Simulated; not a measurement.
## Ba_Ca-F_O in CaO (Fm-3m): charge-transition levels and formation energies

Wanted: the transition levels of a complex in CaO (Fm-3m), from a cell of 54 host atoms with 1 Ca and 1 O taken out and 1 Ba and 1 F put in.

Main program and level: unnamed code; place-levels on r2SCAN runs: charge-transition levels and formation energies with image-charge correction and potential alignment at the atomic sites; PAW set soft_1.

### 1. Starting point

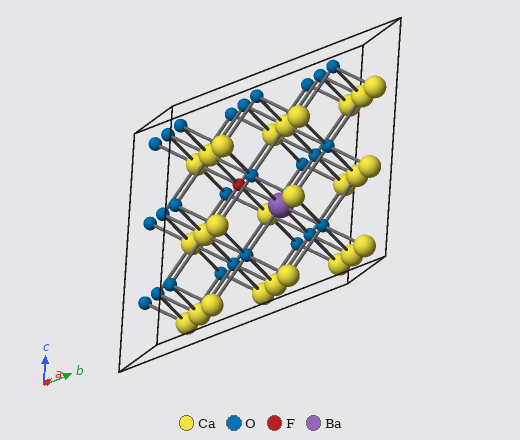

The cell as given, slightly off an axis (calcium yellow, oxygen blue, fluorine red, barium purple).

The cell holds 54 atoms: 26 Ca, 26 O, 1 F and 1 Ba. Cell: a = 10.173 Å, b = 10.173 Å, c = 10.173 Å, α = 60.0°, β = 60.0°, γ = 60.0°. It derives from CaO (space group Fm-3m). Nearest the centre at fractional (0.583, 0.583, 0.417): Ba51 at 1.20 Å, F28 at 1.20 Å, O44 at 2.68 Å, O32 at 2.68 Å, O34 at 2.68 Å, O46 at 2.68 Å, Ca35 at 2.68 Å, Ca47 at 2.68 Å.

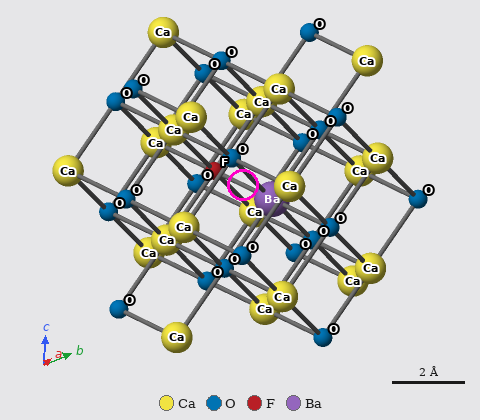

The atoms within 5 Å of the centre. A ring marks the centre wherever it is empty.

As a file:

```xyz
54
Lattice="0.0000 7.1931 7.1931 7.1931 0.0000 7.1931 7.1931 7.1931 0.0000" Properties=species:S:1:pos:R:3 pbc="T T T"
Ca    0.0000    0.0000    0.0000
O     2.3977    2.3977    2.3977
Ca    2.3977    2.3977    0.0000
O     4.7954    4.7954    2.3977
Ca    4.7954    4.7954    0.0000
O     7.1931    7.1931    2.3977
Ca    2.3977    0.0000    2.3977
O     4.7954    2.3977    4.7954
Ca    4.7954    2.3977    2.3977
O     7.1931    4.7954    4.7954
Ca    7.1931    4.7954    2.3977
O     9.5908    7.1931    4.7954
Ca    4.7954    0.0000    4.7954
O     7.1931    2.3977    7.1931
Ca    7.1931    2.3977    4.7954
O     9.5908    4.7954    7.1931
Ca    9.5908    4.7954    4.7954
O    11.9885    7.1931    7.1931
Ca    0.0000    2.3977    2.3977
O     2.3977    4.7954    4.7954
Ca    2.3977    4.7954    2.3977
O     4.7954    7.1931    4.7954
Ca    4.7954    7.1931    2.3977
O     7.1931    9.5908    4.7954
Ca    2.3977    2.3977    4.7954
O     4.7954    4.7954    7.1931
Ca    4.7954    4.7954    4.7954
F     7.1931    7.1931    7.1931
Ca    7.1931    7.1931    4.7954
O     9.5908    9.5908    7.1931
Ca    4.7954    2.3977    7.1931
O     7.1931    4.7954    9.5908
Ca    7.1931    4.7954    7.1931
O     9.5908    7.1931    9.5908
Ca    9.5908    7.1931    7.1931
O    11.9885    9.5908    9.5908
Ca    0.0000    4.7954    4.7954
O     2.3977    7.1931    7.1931
Ca    2.3977    7.1931    4.7954
O     4.7954    9.5908    7.1931
Ca    4.7954    9.5908    4.7954
O     7.1931   11.9885    7.1931
Ca    2.3977    4.7954    7.1931
O     4.7954    7.1931    9.5908
Ca    4.7954    7.1931    7.1931
O     7.1931    9.5908    9.5908
Ca    7.1931    9.5908    7.1931
O     9.5908   11.9885    9.5908
Ca    4.7954    4.7954    9.5908
O     7.1931    7.1931   11.9885
Ba    7.1931    7.1931    9.5908
O     9.5908    9.5908   11.9885
Ca    9.5908    9.5908    9.5908
O    11.9885   11.9885   11.9885
```

Screening for the image-charge correction: ε∞ = 3.85, ε0 = 16.67, computed on the host (DFPT, PBEsol, on the r2SCAN cell), and a cell off the functional's own equilibrium shifts the ionic part.

The cell's shortest repeat is 10.2 Å.

### 2. The runs of each charge state

Levels follow from differences of total energies between charge states, each relaxed by itself.

Random displacements of about 0.05 Å break the site symmetry at the start, so that the relaxation can reach a distorted minimum if there is one. Forces are taken at one point at (¼, ¼, ¼). The cell holds 1 electron more than the neutral one, with a uniform background that keeps it neutral on the whole.

The sampling was tested on the host first: at the k-points planned (1x1x1 shifted 0.25 0.25 0.25) its energy lies 0.005 eV an atom from the dense-mesh value, under the bound of 0.02 eV set for this test; that bounds the host's error, not the defect's.

One of the inputs; charge, spin and start change from state to state.

The input, qm1.relax/input.yaml:

```yaml
crystal:
  lattice:
    - [0.0, 2.39769239, 2.39769239]
    - [2.39769239, 0.0, 2.39769239]
    - [2.39769239, 2.39769239, 0.0]
  atoms:
    - { symbol: Ca, position: [0.0, 0.0, 0.0] }
    - { symbol: O, position: [0.5, 0.5, 0.5] }
  supercell: [3, 3, 3]
  defects:
    - { substitution: { at: 50, symbol: Ba } }
    - { substitution: { at: 27, symbol: F } }
total_charge: -1
basis:
  ecutwfc: 500
  xc_grid: 2
hamiltonian:
  xc: r2scan
  pseudopotentials: { kind: paw, paw: { folder: soft_1 } }
kpoints:
  mp_grid: { grid: [1, 1, 1], shift: [0.25, 0.25, 0.25] }
scf:
  occupations: { method: fixed }
  max_iter: 80
output:
  forces: true
  charged_corrections:
    epsilon: 3.85
    static_epsilon: 16.67
    defect_position: [0.583333, 0.583333, 0.416667]
relax:
  f_tol: 0.02
  max_steps: 80
  random_displacement: { amplitude: 0.05, seed: 2159 }
checkpoint:
  write: "../qm1.relax.run"
  compress: false
  write_wavefunctions: true
  write_every: 100000
```

Launch:

```
dft run input.yaml --threads 4 --pin off --max-ram 15073MiB --backend cpu --events-out ev --progress --plain --runs-dir out
```

The relaxed structure is kept and the sampling changed to a 2×2×2 shifted mesh.

The run of this state that the levels use, under r2SCAN:

The input, qm1.point/input.yaml:

```yaml
crystal:
  checkpoint: "../qm1.relax.run"
  host: checkpoint
total_charge: -1
basis:
  ecutwfc: 500
  xc_grid: 2
hamiltonian:
  xc: r2scan
  pseudopotentials: { kind: paw, paw: { folder: soft_1 } }
kpoints:
  mp_grid: { grid: [2, 2, 2], shift: [0.5, 0.5, 0.5] }
scf:
  occupations: { method: fermi_dirac, width: 0.01 }
  max_iter: 80
output:
  forces: true
  eigenvalues: true
  charged_corrections:
    epsilon: 3.85
    static_epsilon: 16.67
    defect_position: [0.583333, 0.583333, 0.416667]
  eigenstates: { localisation: true }
  populations: true
  band_densities: [{ bands: [v1, v1] }, { bands: [c1, c1] }]
  write_density: true
  write_potential: true
  volumetric_format: npy
checkpoint:
  read: "../qm1.relax.run"
  write: "../qm1.point.run"
  compress: false
  write_wavefunctions: false
  write_every: 100000
```

Relaxations under r2SCAN at one point at (¼, ¼, ¼); times on 4 threads of Arm Neoverse V2, shared host:

```
charge  moment (μB)  occupations    outcome  steps  largest displacement against the far atoms (Å)     time
    −1            0        fixed  converged      5                                            0.24     90 s
     0            1        fixed  converged      5                                            0.23  3.5 min
    +1            0        fixed  converged      5                                            0.20     81 s
    +2            1        fixed  converged      9                                            0.20  6.2 min
    −1            2        fixed  converged      6                                            0.25  3.9 min
```

Single points under r2SCAN at a 2×2×2 shifted mesh; times on 4 threads of Arm Neoverse V2, shared host:

```
charge  moment (μB)  occupations    outcome     time
    −1            0  fermi-dirac  converged  1.8 min
     0            1  fermi-dirac  converged  4.1 min
    +1            0  fermi-dirac  converged  1.7 min
    +2            1  fermi-dirac  converged  4.2 min
    −1            2  fermi-dirac  converged  4.8 min
```

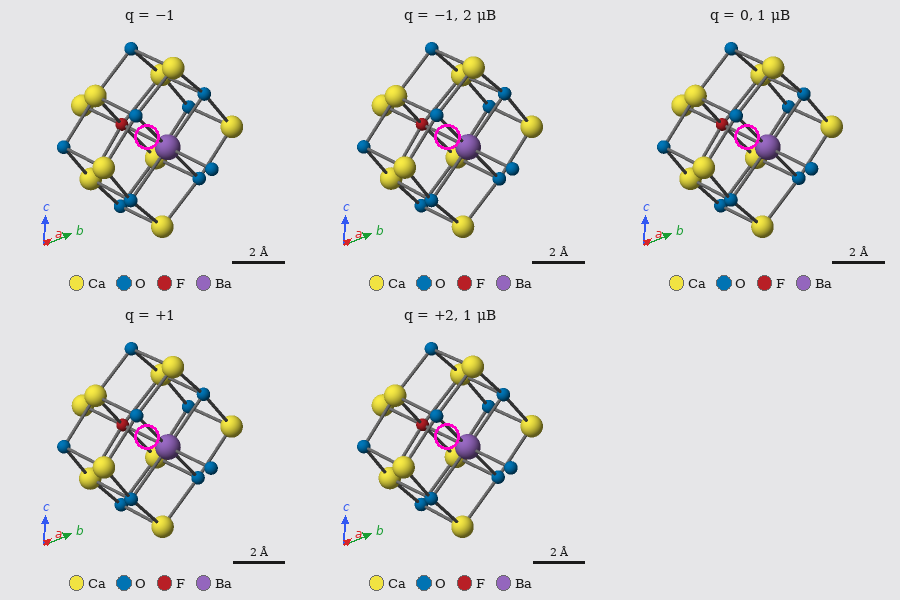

The structures near the centre after relaxation with r2SCAN, by charge. A ring marks the centre wherever it is empty.

Distances (Å) from the ideal centre to the nearest atoms after relaxation with r2SCAN:

```
charge  moment (μB)       1.      2.       3.       4.       5.       6.
    −1            0  Ba 1.20  F 1.43  Ca 2.76  Ca 2.76  Ca 2.78  Ca 2.78
    −1            2  Ba 1.19  F 1.45  Ca 2.75  Ca 2.76  Ca 2.77  Ca 2.78
     0            1  Ba 1.20  F 1.43  Ca 2.77  Ca 2.78  Ca 2.78  Ca 2.79
    +1            0  Ba 1.22  F 1.40  Ca 2.79  Ca 2.79  Ca 2.79  Ca 2.79
    +2            1  Ba 1.21  F 1.40   O 2.78  Ca 2.79   O 2.79  Ca 2.79
```

### 3. Placing the levels, r2SCAN

A charged cell interacts with its images and the background, and its potential has another zero than the host's. place-levels removes the first by a point-charge model, screened by the static dielectric constant since the ions have relaxed around the charge, and the second by comparing potentials at atoms far from the defect.

The host is a run of the defect-free crystal in the same cutoffs, grids and k-points, so that basis and sampling errors cancel in part in the differences. The host is run in a cell of 2 atoms on a matching mesh. Its band edges are searched through the zone by a band path, so the gap is smaller than, or equal to, that on the mesh. Chemical potentials are energies per atom of Ca (fcc), Ba (bcc), O (O2 molecule) and F (F2 molecule), run with the same functional and cutoff.

The input, levels.point.yaml:

```yaml
host:
  run: host.point.run
states: [qm1.point.run, q0_M1.point.run, qp1.point.run, qp2_M1.point.run, qm1_M2.point.run]
geometry_from:
  qm1.point.run: qm1.relax.run
  q0_M1.point.run: q0_M1.relax.run
  qp1.point.run: qp1.relax.run
  qp2_M1.point.run: qp2_M1.relax.run
  qm1_M2.point.run: qm1_M2.relax.run
chemical_potentials:
  Ca:
    energy: -1821.671293
    dataset: <sha256 of the dataset>
  Ba:
    energy: -5964.59664
    dataset: "<sha256 of the dataset>"
  O:
    energy: -565.989614
    dataset: <sha256 of the dataset>
  F:
    energy: -806.862156
    dataset: "<sha256 of the dataset>"
epsilon: 3.85
static_epsilon: 16.67
vertical:
  - { from: qm1.point.run, to: qm1.point_neutral.run }
  - { from: qp1.point.run, to: qp1.point_neutral.run }
  - { from: qp2_M1.point.run, to: qp2_M1.point_neutral.run }
  - { from: qm1_M2.point.run, to: qm1_M2.point_neutral.run }
```

Launch:

```
dft place-levels levels.point.yaml -- --threads 4 --pin off --max-ram 15073MiB
```

Numbers of over 12 decimals in the logs are rounded to 6 here.

The log of the run:

```text
[... repeated set-up lines and file paths are left out, and long positions are rounded to six places ...]
(+2/+1) 0.000 eV above the valence edge (-0.348 eV without the band-filling correction), 4.197 eV under the conduction edge
(+1/0) 4.205 eV above the valence edge, in the conduction band
(0/-1) 4.273 eV above the valence edge (+4.386 eV without the band-filling correction), in the conduction band
formation energy of charge +2: -0.967 eV with the Fermi level at the valence edge
formation energy of charge +1: -0.967 eV with the Fermi level at the valence edge
formation energy of charge 0: +3.237 eV with the Fermi level at the valence edge
formation energy of charge -1: +7.511 eV with the Fermi level at the valence edge
vertical -1 to 0: no energy, since no alignment is typed
  the change from vertical[0].from (qm1.point.run) to vertical[0].to (qm1.point_neutral.run): by its potential at epsilon 3.85 it stands at 0.676 0.676 0.321, with an rms radius of about 4.8 Å (2.7 2.7 2.8 Å across the planes of the cell's vectors); [...]
vertical +1 to 0: no energy, since no alignment is typed
  the change from vertical[1].from (qp1.point.run) to vertical[1].to (qp1.point_neutral.run): by its potential at epsilon 3.85 it stands at 0.682 0.681 0.314, with an rms radius of about 4.9 Å (2.8 2.8 2.9 Å across the planes of the cell's vectors); [...]
vertical +2 to 0: no energy, since no alignment is typed
  the change from vertical[2].from (qp2_M1.point.run) to vertical[2].to (qp2_M1.point_neutral.run): by its potential at epsilon 3.85 it stands at 0.678 0.676 0.321, with an rms radius of about 4.7 Å (2.7 2.7 2.7 Å across the planes of the cell's vectors); [...]
vertical -1 to 0: no energy, since no alignment is typed
  the change from vertical[3].from (qm1_M2.point.run) to vertical[3].to (qm1_M2.point_neutral.run): by its potential at epsilon 3.85 it stands at 0.665 0.668 0.329, with an rms radius of about 3.6 Å (2.2 2.1 2.0 Å across the planes of the cell's vectors); [...]
  edges by r2scan, gap 4.197 eV; the host is sampled to repeats of 20.35 Å
  the defect's cells are sampled to repeats of 20.35 Å, like sampling
  charge +2: -69039.8217 eV with its correction of +0.968 eV, at epsilon 16.67, aligned at sites: +0.2086 eV, mean over 10 atomic sites at or beyond 5.09 Å from the defect at [0.5833, 0.5833, 0.4167], with +0.000000 for the charge's moments and without [...]
  states[3] (qp2_M1.point.run): levels filled in part (TS 0.007 eV): its energy is of no whole electron's
  charge +1: -69032.7330 eV with its correction of +0.420 eV, at epsilon 16.67, aligned at sites: +0.2822 eV, mean over 10 atomic sites at or beyond 5.09 Å from the defect at [0.5833, 0.5833, 0.4167], with +0.000000 for the charge's moments and without [...]
  charge 0: +0.000 eV for its dipole among its images, +1.267 omitted
  charge -1: -69009.2682 eV with its correction of -0.243 eV, at epsilon 16.67, aligned at sites: +0.3803 eV, mean over 10 atomic sites at or beyond 5.09 Å from the defect at [0.5833, 0.5833, 0.4167], with +0.000000 for the charge's moments and without [...]
  charge -1: states[4] (qm1_M2.point.run) stands 0.283 eV higher, with a moment of 2.00 μB against 0.00
  states[4] (qm1_M2.point.run): levels filled in part (TS 0.004 eV): its energy is of no whole electron's
  of states[3] (qp2_M1.point.run): it parts from the run at its places by a charge that spreads by about 2.7 Å along one vector (1.4 Å or more is wide), by its potential at epsilon 3.85, taken for that of held ions (one typed too small widens it), where the [...]
  of states[2] (qp1.point.run): how wide its charge is, is not read beside other atoms or cores, and a band state would take no correction. [...]
  of states[1] (q0_M1.point.run): its alignment with the host at atomic sites is doubtful: the cell is too small to show whether the defect's potential has decayed: take a larger one; [...]
  of states[0] (qm1.point.run): it parts from the run at its places by a charge that spreads by about 2.8 Å along one vector (1.4 Å or more is wide), by its potential at epsilon 3.85, taken for that of held ions (one typed too small widens it), where the cell [...]
  of states[4] (qm1_M2.point.run): it parts from the run at its places by a charge that spreads by about 2.2 Å along one vector (1.4 Å or more is wide), by its potential at epsilon 3.85, taken for that of held ions (one typed too small widens it), where the [...]
  of vertical[0].from (qm1.point.run): it parts from the run at its places by a charge that spreads by about 2.8 Å along one vector (1.4 Å or more is wide), by its potential at epsilon 3.85, taken for that of held ions (one typed too small widens it), where [...]
  of vertical[0].to (qm1.point_neutral.run): its moments are held at its close (magnetization.spin_locking), by a field of 0.010 eV a Bohr magneton, and its energy and levels are of the state that this holds: a run that lets them go can end lower; [...]
  of vertical[1].from (qp1.point.run): it parts from the run at its places by a charge that spreads by about 2.9 Å along one vector (1.4 Å or more is wide), by its potential at epsilon 3.85, taken for that of held ions (one typed too small widens it), where [...]
  of vertical[1].to (qp1.point_neutral.run): its moments are held at its close (magnetization.spin_locking), by a field of 0.086 eV a Bohr magneton, and its energy and levels are of the state that this holds: a run that lets them go can end lower; [...]
  vertical[2].from (qp2_M1.point.run): levels filled in part (TS 0.007 eV): its energy is of no whole electron's
  of vertical[2].from (qp2_M1.point.run): stability_check_not_made; [...]
  of vertical[2].to (qp2_M1.point_neutral.run): its moments are held at its close (magnetization.spin_locking), by a field of 0.089 eV a Bohr magneton, and its energy and levels are of the state that this holds: a run that lets them go can end lower; [...]
  vertical[3].from (qm1_M2.point.run): levels filled in part (TS 0.004 eV): its energy is of no whole electron's
  of vertical[3].from (qm1_M2.point.run): its moments are held at its close (magnetization.spin_locking), by a field of 0.196 eV a Bohr magneton, and its energy and levels are of the state that this holds: a run that lets them go can end lower; [...]
  of vertical[3].to (qm1_M2.point_neutral.run): its moments are held at its close (magnetization.spin_locking), by a field of 0.053 eV a Bohr magneton, and its energy and levels are of the state that this holds: a run that lets them go can end lower; [...]
```

Wall time 0.49 s (4 threads of Arm Neoverse V2, shared host).

(Part 1 of 2 ends here.)

[Logs are printed without paths, hosts, clocks, repeated set-up lines and the standing remarks that a program may print on its own settings, such as how far it seeks lower states.]

[Hosts, paths, dates, database ids (printed as entryN), source tags and the programs' standing remarks are cut or masked in the printed files.]

[Where a table of states has a column of steps, it counts the stored structures, which are thinned; the runs took as many ionic steps or more.]

[A defect's name tells the site on which it was built; relaxed atoms can leave that site.]

[For some hosts the program warned that the k-mesh of the response run may be too coarse for force constants and the static dielectric constant; such warnings are not shown here.]
